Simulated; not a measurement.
Ligand exchange: CHBr2F + HI → CH2BrF + IBr

Species: CHBr2F (dibromofluoromethane) `FC(Br)Br`, singlet; HI (hydrogen iodide), singlet; CH2BrF (bromofluoromethane) `FCBr`, singlet; IBr (iodine monobromide), singlet. The partners trade Br for H: C–Br and I–H bonds give way to C–H and I–Br.

Shapes, held fixed at every level: PBE0-D4/def2-TZVP. Programs: an electronic-structure code. The zero-point and thermal change to 298 K, harmonic and unscaled (PBE0-D4/def2-TZVP), is +12.5 kJ/mol.

**What was measured.** Tabulated heats of formation (Active Thermochemical Tables): CHBr2F -179.5; HI +26.5; CH2BrF -212.4; IBr +40.8 kJ/mol, which give ΔH(298 K) = -18.6 kJ/mol.

```csv
level,kind,ΔH (kJ/mol),computed − measured
HF/def2-SVP,Hartree–Fock,-28.8,-10.2
HF/def2-TZVPP,Hartree–Fock,-32.5,-13.9
PBE-D4/def2-TZVPP,GGA,-14.0,+4.6
r2SCAN0-D4/def2-TZVPP,global hybrid,-13.9,+4.7
wB97X-V/def2-TZVPP,range-separated hybrid,-13.9,+4.7
MP2/def2-SVP,perturbation theory,+0.8,+19.4
CCSD(T)/def2-TZVPP,coupled cluster or CI,-4.8,+13.8
```

Nearest: PBE-D4/def2-TZVPP (+4.6); farthest: MP2/def2-SVP (+19.4). 3 of 7 levels lie within 10 kJ/mol. The wrong sign comes from MP2/def2-SVP. For atoms past krypton def2 sets carry core potentials with scalar relativity. Relativity is left out for Br unless named. Correlated rows may include outer-core shells of Br, I, which these sets cover unevenly.

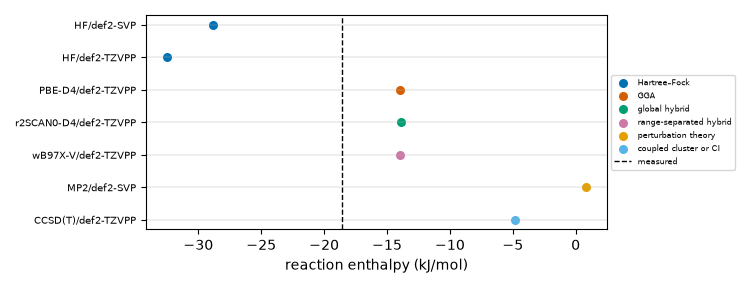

The values of the table, level by level.

Cost: 24 timed runs behind this (inputs of 2 to 5 atoms) needed 0.35 to 59 s of wall time each (median 1.5 s), on 2 to 4 threads of Arm Neoverse V1 or Arm Neoverse V2 (where recorded). For example: CCSD(T)/def2-SVP single point (4 runs), 0.35 to 4.5 s each; PBE0-D4/def2-TZVP vibrational analysis (4 runs), 3.6 to 59 s each. Each time covers all that its run computed. Some hosts were shared, and the program was a development build.
